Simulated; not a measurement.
# Structure of CdCu₂

CdCu₂ (space group P6₃/mmc, No. 194), a = 4.943 Å and c = 15.920 Å. The picture shows the structure after relaxing cell and atoms with PBEsol.

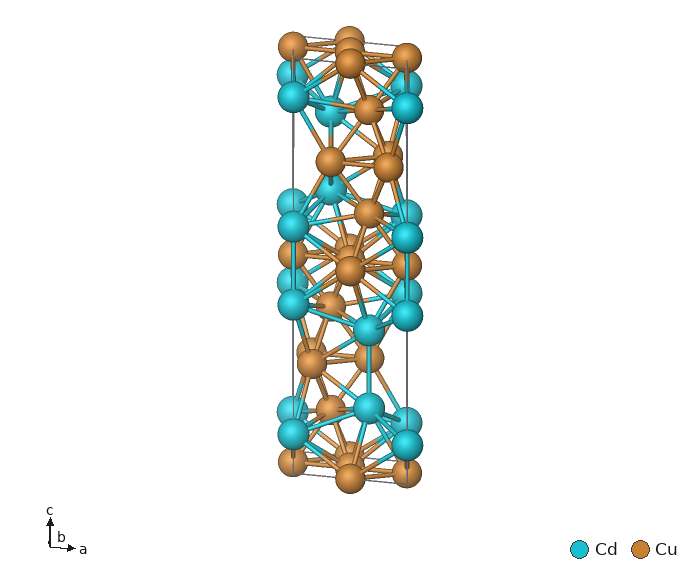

Around each Cd lie twelve Cu and four Cd, 2.85–3.02 Å away. Of the 16 Cu atoms in the cell, 6 have six Cu and six Cd neighbours, six at 2.44–2.51 Å and six at 2.85–2.89 Å, at the corners of a distorted icosahedron. The other 10 have six Cu neighbours, 2.45–2.47 Å away.

The conventional cell holds 8 formula units in 336.9 Å³, which makes a density of 9.44 g/cm³. The structure is taken as given: this run doesn't tell whether it is the form that the compound takes at room conditions.

Measured cost: 65 s on 8 threads of Intel Xeon Platinum 8375C at 2.90GHz (Ice Lake), shared host (cell relaxation, PBEsol, CdCu2, 24 atoms, k-mesh 9×9×3, cutoff 420 eV).
